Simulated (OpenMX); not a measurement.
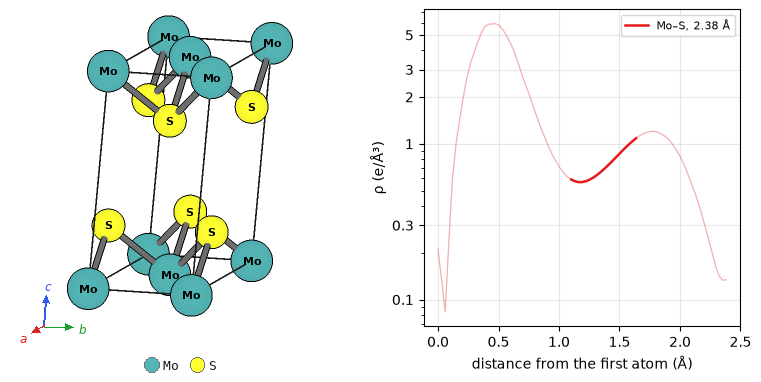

MoS2. Valence electron density along straight lines between neighbouring atoms. Thin, pale parts lie inside the atomic spheres. The structure is drawn too.

Space group P1; changed on purpose from its base cell (scf.energycutoff = 800.0; atoms moved at random by about 0.02 A); not relaxed (largest force 1.6 eV/Å); computed pressure about 12 GPa in this cell.

Level of theory: OpenMX 3.8.5, Kohn-Sham DFT of a periodic cell, PBE, OpenMX 2013 PBE set.

In a pseudopotential calculation such maps are meaningful between the atoms, not at the nuclei.

What can be read from the curves?

Answer. Mo–S (2.38 Å): ρ at the midpoint is about 0.57 e/Å³.

Run time: the OpenMX run behind this took 74 s (wall time) on one thread of Arm Neoverse V2. The command was `openmx MoS2.dat -nt 1 > MoS2.std`. The host was shared, so the time is rough.
